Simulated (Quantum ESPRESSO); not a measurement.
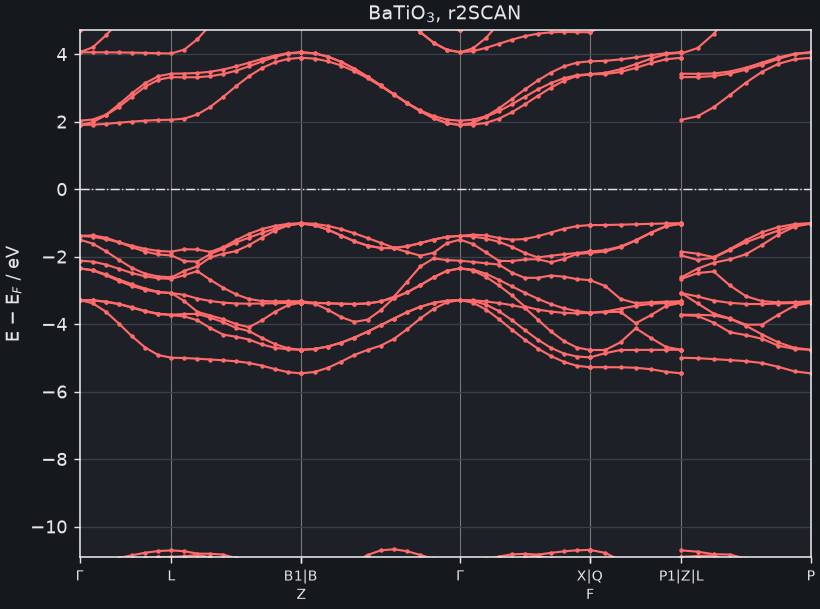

Band structure. Energies are counted from the Fermi level.

System: BaTiO3, space group R3m, 5 atoms in the primitive cell.

```cif
data_structure
_symmetry_space_group_name_H-M 'P 1'
_symmetry_Int_Tables_number 1
_cell_length_a 4.0042
_cell_length_b 4.0042
_cell_length_c 4.0042
_cell_angle_alpha 89.837
_cell_angle_beta 89.837
_cell_angle_gamma 89.837
_cell_volume 64.20
loop_
_atom_site_label
_atom_site_type_symbol
_atom_site_fract_x
_atom_site_fract_y
_atom_site_fract_z
_atom_site_occupancy
Ba1 Ba 0.00000 0.00000 0.00000 1
Ti1 Ti 0.48450 0.48450 0.48450 1
O1 O 0.50860 0.01750 0.50860 1
O2 O 0.01750 0.50860 0.50860 1
O3 O 0.50860 0.50860 0.01750 1
```

Computed with Quantum ESPRESSO 7.5: r2SCAN, SG15 PBE 1.2, no spin polarisation, no spin-orbit coupling, 5×5×5 k mesh, 1197 eV cutoff.

### Is there a gap? Give its size, its kind and where the band edges lie.

A semiconductor. The gap along this path is 2.91 eV and indirect, from the valence-band top at B1 to the conduction-band bottom at Γ; the smallest direct gap is 3.26 eV, between Γ and X. At F the top valence band lies only 0.06 eV lower.

### What are the direct gaps at P, Z and L?

The direct gaps are 4.90 eV at P, 4.90 eV at Z and 3.91 eV at L.

The potentials were made for another functional. LDA, GGA and most meta-GGA functionals understate gaps. In reduced coordinates of the cell that was run, L is (0.5, 0, 0), B1 is (0.5, 0.497, −0.497), B is (0.503, 0.5, 0.497), Z is (0.5, 0.5, 0.5), X is (0.499, 0, −0.499), Q is (0.501, 0.499, 0), F is (0.5, 0.5, 0), P1 is (0.501, 0.501, 0.497) and P is (0.503, 0.499, 0.499).

Timing: the r2SCAN band structure behind this (5 atoms in its input) needed 12 min of wall time on 2 MPI ranks of Arm Neoverse V1. The host was shared, so the time is rough.
